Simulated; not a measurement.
**H₄O₄SW: one molecule under many settings**

How do the results and run time of H₄O₄SW respond when the settings are drawn wide?

Program: an electronic-structure code, Gaussian basis. Level of theory: the settings change from run to run. These are calculated values, not measurements.

## Step 1: The molecule

The structure was relaxed beforehand with PBE0-D4 in a triple-zeta def2 set. W takes a core potential in def2 sets; no spin-orbit term is included.

SMILES `[OH][W]([OH])([OH])([OH])=[S]`, 10 atoms, charge 0, spin multiplicity 1.

Atoms are counted from 1 here; the program's logs count them from 0.

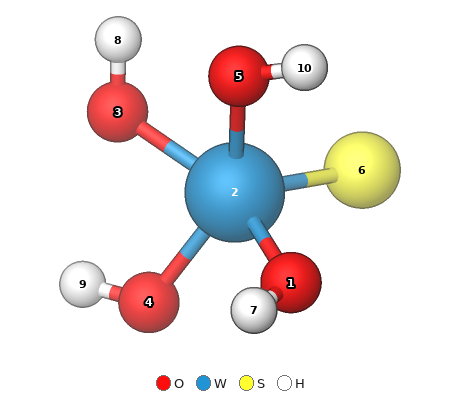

The structure; oxygen red, tungsten blue, sulfur yellow, hydrogen white; atoms are numbered from 1 in the order of the file.

## Step 2: BHLYP/def2-mTZVP

This run has D3(BJ) dispersion, relativity set to none, high accuracy, the search for lower states set to full.

in.yaml

```yaml
crystal:
  periodic: [false, false, false]
  atoms:
    - {symbol: O, position_ang: [-1.230395, -0.033898, -1.464560]}
    - {symbol: W, position_ang: [-0.174831, 0.291550, 0.058615]}
    - {symbol: O, position_ang: [0.995209, -0.397762, 1.415969]}
    - {symbol: O, position_ang: [-1.441385, -0.602998, 1.146096]}
    - {symbol: O, position_ang: [1.432068, 0.046533, -0.968240]}
    - {symbol: S, position_ang: [-0.378115, 2.383316, 0.353186]}
    - {symbol: H, position_ang: [-1.382552, -0.890472, -1.871629]}
    - {symbol: H, position_ang: [1.929190, -0.327047, 1.196884]}
    - {symbol: H, position_ang: [-1.126422, -1.049966, 1.936807]}
    - {symbol: H, position_ang: [1.460434, 0.529544, -1.800228]}
basis:
  gaussian: {orbitals: def2-mTZVP}
hamiltonian: {xc: {name: BHLYP}, dispersion: d3bj, pseudopotentials: {relativity: none}}
accuracy: high
scf: {lower_state_search: full}
output: {forces: true}
```

Started as:

```bash
$ dft run in.yaml --threads 2 --pin off --events-out ev --progress --plain --max-ram 32768MiB --backend cpu
```

The program printed (excerpt; [...] marks lines left out):

```text
Functional definition: BHLYP
  name "BHLYP"
  cite "Becke, J. Chem. Phys. 98, 1372 (1993) doi:10.1063/1.464304"
  cite "Becke, Phys. Rev. A 38, 3098 (1988) doi:10.1103/PhysRevA.38.3098"
  cite "Lee, Yang & Parr, Phys. Rev. B 37, 785 (1988) doi:10.1103/PhysRevB.37.785"
[...]
3257 factors; integrals over basis functions are off by at most 6.4e-9 eV
[...]
mean field -20913.78975698 eV, -768.5675976932 hartree, gradient 9.2e-8 eV, S^2 0.000000; 3 other end points of the search recorded, 0 dependent functions left out
[...]
reference -20913.78978717 eV, -768.5675988028 hartree; 33, 33 occupied and 133, 133 virtual orbitals, 3257 factors
Total energy: -20914.23707334 eV, -768.5840362661 hartree
Atom 0 at    -1.230395    -0.033898    -1.464560 Å, force    -0.077266    -0.216417    -0.179837 eV/Å
Atom 1 at    -0.174831     0.291550     0.058615 Å, force    -0.074844     0.093528    -0.019429 eV/Å
Atom 2 at     0.995209    -0.397762     1.415969 Å, force     0.380497    -0.038355    -0.020417 eV/Å
Atom 3 at    -1.441385    -0.602998     1.146096 Å, force     0.023612    -0.195622     0.257556 eV/Å
Atom 4 at     1.432068     0.046533    -0.968240 Å, force     0.053535     0.109863    -0.296898 eV/Å
Atom 5 at    -0.378115     2.383316     0.353186 Å, force    -0.028422     0.127000     0.022109 eV/Å
Atom 6 at    -1.382552    -0.890472    -1.871629 Å, force     0.081031     0.199083     0.157028 eV/Å
Atom 7 at     1.929190    -0.327047     1.196884 Å, force    -0.289978    -0.046789     0.087111 eV/Å
Atom 8 at    -1.126422    -1.049966     1.936807 Å, force    -0.071134     0.131997    -0.243889 eV/Å
Atom 9 at     1.460434     0.529544    -1.800228 Å, force     0.002969    -0.164289     0.236666 eV/Å
Dipole moment:     0.198679    -0.427254    -0.338309 e Å
```

Wall time 59 s (2 threads of AMD EPYC 7R13, shared host); peak memory 0.96 GiB.

Largest force 0.383 eV/Å, dipole 2.79 D.

## Step 3: PBE0/def2-TZVP

Options: D3(BJ) with three-body dispersion.

in.yaml: that of step 2 with these lines changed.

```diff
@@ -14,6 +14,4 @@
 basis:
-  gaussian: {orbitals: def2-mTZVP}
-hamiltonian: {xc: {name: BHLYP}, dispersion: d3bj, pseudopotentials: {relativity: none}}
-accuracy: high
-scf: {lower_state_search: full}
+  gaussian: {orbitals: def2-TZVP}
+hamiltonian: {xc: {name: PBE0}, dispersion: d3bjatm}
 output: {forces: true}
```

Same command.

The program printed (excerpt; [...] marks lines left out):

```text
Functional definition: PBE0
  name "PBE0"
  cite "Adamo & Barone, J. Chem. Phys. 110, 6158 (1999) doi:10.1063/1.478522"
  cite "Perdew, Burke & Ernzerhof, Phys. Rev. Lett. 77, 3865 (1996) doi:10.1103/PhysRevLett.77.3865"
  parent pbe
[...]
1451 factors; their error is unknown
[...]
mean field -20911.32868998 eV, -768.4771551490 hartree, gradient 6.1e-5 eV, S^2 0.000000; 0 other end points of the search recorded, 0 dependent functions left out
[...]
reference -20911.32871820 eV, -768.4771561861 hartree; 33, 33 occupied and 192, 192 virtual orbitals, 1451 factors
Total energy: -20911.57170050 eV, -768.4860856209 hartree
Atom 0 at    -1.230395    -0.033898    -1.464560 Å, force    -0.003894     0.000849    -0.003516 eV/Å
Atom 1 at    -0.174831     0.291550     0.058615 Å, force     0.002684     0.008734    -0.000268 eV/Å
Atom 2 at     0.995209    -0.397762     1.415969 Å, force     0.001813    -0.005956     0.006642 eV/Å
Atom 3 at    -1.441385    -0.602998     1.146096 Å, force    -0.009262    -0.003795    -0.000409 eV/Å
Atom 4 at     1.432068     0.046533    -0.968240 Å, force     0.003231    -0.004785    -0.001370 eV/Å
Atom 5 at    -0.378115     2.383316     0.353186 Å, force     0.000991     0.001475    -0.000080 eV/Å
Atom 6 at    -1.382552    -0.890472    -1.871629 Å, force     0.001024    -0.003023     0.000850 eV/Å
Atom 7 at     1.929190    -0.327047     1.196884 Å, force     0.000001     0.002405    -0.001443 eV/Å
Atom 8 at    -1.126422    -1.049966     1.936807 Å, force     0.004561     0.000919     0.000413 eV/Å
Atom 9 at     1.460434     0.529544    -1.800228 Å, force    -0.001149     0.003177    -0.000819 eV/Å
Dipole moment:     0.206286    -0.481246    -0.341039 e Å
```

Wall time 13 s (2 threads of AMD EPYC 7R13, shared host); peak memory 0.7 GiB.

Largest force 0.010 eV/Å, dipole 3.00 D.

## Step 4: wB97X-V/def2-mTZVPP

Options: charge +1, multiplicity 2, the search for lower states set to light.

in.yaml: that of step 3 with these lines changed.

```diff
@@ -14,4 +14,7 @@
 basis:
-  gaussian: {orbitals: def2-TZVP}
-hamiltonian: {xc: {name: PBE0}, dispersion: d3bjatm}
+  gaussian: {orbitals: def2-mTZVPP}
+total_charge: 1
+magnetization: {spin_polarized: true, initial_magnetization: 1}
+hamiltonian: {xc: {name: wB97X-V}}
+scf: {lower_state_search: light}
 output: {forces: true}
```

Launched as before.

The program printed (excerpt; [...] marks lines left out):

```text
Functional definition: wB97X-V
  name "wB97X-V"
  cite "Mardirossian & Head-Gordon, Phys. Chem. Chem. Phys. 16, 9904 (2014) doi:10.1039/C3CP54374A"
  cite "Becke, J. Chem. Phys. 107, 8554 (1997) doi:10.1063/1.475007"
  cite "Vydrov & Van Voorhis, J. Chem. Phys. 133, 244103 (2010) doi:10.1063/1.3521275"
[...]
      + integral(e_c_pw_opposite_spin*poly(b97_u_opposite, cos0, cos1)) + vv10(b, c)
1452 factors; their error is unknown
437 factors; integrals over basis functions are off by at most 8.9e-6 eV
[...]
mean field -20907.19057734 eV, -768.3250823145 hartree, gradient 2.0e-7 eV, S^2 0.760640; 2 other end points of the search recorded, 0 dependent functions left out
[...]
reference -20907.19057574 eV, -768.3250822557 hartree; 33, 32 occupied and 146, 147 virtual orbitals, 1452 factors
Total energy: -20907.19057574 eV, -768.3250822557 hartree
Atom 0 at    -1.230395    -0.033898    -1.464560 Å, force     0.766101     0.503769     1.229665 eV/Å
Atom 1 at    -0.174831     0.291550     0.058615 Å, force     0.103029    -4.985719    -0.889810 eV/Å
Atom 2 at     0.995209    -0.397762     1.415969 Å, force    -0.859298     0.624468    -0.497826 eV/Å
Atom 3 at    -1.441385    -0.602998     1.146096 Å, force     0.571641     0.789294    -0.902544 eV/Å
Atom 4 at     1.432068     0.046533    -0.968240 Å, force    -0.615826     0.337913     0.947292 eV/Å
Atom 5 at    -0.378115     2.383316     0.353186 Å, force    -0.310966     3.581705     0.591386 eV/Å
Atom 6 at    -1.382552    -0.890472    -1.871629 Å, force    -0.279113    -0.357795    -0.410677 eV/Å
Atom 7 at     1.929190    -0.327047     1.196884 Å, force     0.537311    -0.197614    -0.025608 eV/Å
Atom 8 at    -1.126422    -1.049966     1.936807 Å, force    -0.026993    -0.327274     0.510883 eV/Å
Atom 9 at     1.460434     0.529544    -1.800228 Å, force     0.114113     0.031253    -0.552762 eV/Å
Dipole moment:     0.156117     0.099030    -0.233948 e Å
```

It took 2.4 min on 2 threads of AMD EPYC 7R13, shared host; peak memory 1.4 GiB.

Largest force 5.066 eV/Å, ⟨S²⟩ 0.761.

## Step 5: PBEsol/def2-TZVPD

This run has a grid of angular degree 47.

in.yaml: that of step 4 with these lines changed.

```diff
@@ -14,7 +14,3 @@
 basis:
-  gaussian: {orbitals: def2-mTZVPP}
-total_charge: 1
-magnetization: {spin_polarized: true, initial_magnetization: 1}
-hamiltonian: {xc: {name: wB97X-V}}
-scf: {lower_state_search: light}
-output: {forces: true}
+  gaussian: {orbitals: def2-TZVPD, final_grid: {core_spheres: 20, valence_spheres: 16, degree: 47}}
+hamiltonian: {xc: {name: PBEsol}}
```

Started as:

```bash
$ dft run in.yaml --threads 2 --pin off --events-out ev --progress --plain --max-ram 32768MiB --backend cuda --devices 0, --max-vram 18GiB
```

The program printed:

```text
Functional definition: PBEsol
  name "PBEsol"
  cite "Perdew et al., Phys. Rev. Lett. 100, 136406 (2008) doi:10.1103/PhysRevLett.100.136406"
  cite "Perdew, Burke & Ernzerhof, Phys. Rev. Lett. 77, 3865 (1996) doi:10.1103/PhysRevLett.77.3865"
  parent pbesol
  exchange = pbesol_x
  correlation = pbesol_c
1579 factors; their error is unknown
mean field evaluation 1: about -20842.4293 eV, gradient 1.2e2 eV
mean field evaluation 2: about -20573.7915 eV, gradient 3.6e2 eV
mean field evaluation 4: about -20861.6920 eV, gradient 4.7e1 eV
mean field evaluation 8: about -20865.9497 eV, gradient 1.8e0 eV
mean field evaluation 16: about -20865.9383 eV, gradient 1.0e-2 eV
mean field -20865.93835021 eV, -766.8090909292 hartree, gradient 4.4e-5 eV, S^2 0.000000; 0 other end points of the search recorded, 0 dependent functions left out
reference -20865.93842393 eV, -766.8090936385 hartree; 33, 33 occupied and 252, 252 virtual orbitals, 1579 factors
Total energy: -20865.93842393 eV, -766.8090936385 hartree
```

It took 10 s on 1 × H100 (card shared with other runs) with 2 threads of AMD EPYC 7R13, shared host; peak host memory 0.85 GiB.

## Step 6: PBE-QIDH/def2-TZVPD

Options: atoms shaken by 0.15 Å.

in.yaml

```yaml
crystal:
  periodic: [false, false, false]
  atoms:
    - {symbol: O, position_ang: [-1.137892, -0.087349, -1.384691]}
    - {symbol: W, position_ang: [-0.195150, 0.305388, 0.140045]}
    - {symbol: O, position_ang: [0.779912, -0.449756, 1.447040]}
    - {symbol: O, position_ang: [-1.493532, -0.341231, 1.177089]}
    - {symbol: O, position_ang: [1.486842, 0.027119, -0.974592]}
    - {symbol: S, position_ang: [-0.175176, 2.509103, 0.140991]}
    - {symbol: H, position_ang: [-1.303878, -0.852548, -1.887337]}
    - {symbol: H, position_ang: [1.788644, -0.255179, 1.005183]}
    - {symbol: H, position_ang: [-1.103012, -0.850635, 1.797160]}
    - {symbol: H, position_ang: [1.610297, 0.571784, -1.878063]}
basis:
  gaussian: {orbitals: def2-TZVPD}
hamiltonian: {xc: {name: PBE-QIDH}}
```

Launched as before.

The program printed (excerpt; [...] marks lines left out):

```text
Functional definition: PBE-QIDH
  name "PBE-QIDH"
  cite "Brémond, Sancho-García, Pérez-Jiménez & Adamo, J. Chem. Phys. 141, 031101 (2014) doi:10.1063/1.4890314"
  cite "Perdew, Burke & Ernzerhof, Phys. Rev. Lett. 77, 3865 (1996) doi:10.1103/PhysRevLett.77.3865"
[...]
1950 factors; integrals over basis functions are off by at most 1.3e-3 eV
[...]
mean field -20886.26121980 eV, -767.5559426113 hartree, gradient 3.6e-6 eV, S^2 0.000000; 0 other end points of the search recorded, 0 dependent functions left out
9 core orbitals not correlated: weight in the atoms' cores, before any rotation towards them, 1.000 or more for the frozen orbitals, at most 0.000 for the correlated occupied ones
reference -20886.26124324 eV, -767.5559434727 hartree; 24, 24 occupied and 252, 252 virtual orbitals, 1950 factors
second order -49.83102241 eV of doubles, -0.00000000 eV of singles
Total energy: -20902.87158404 eV, -768.1663622384 hartree
```

Wall time 9 s (1 × H100 (card shared with other runs) with 2 threads of AMD EPYC 7R13, shared host); peak host memory 1.4 GiB.

(Continued in part 2 of 2.)
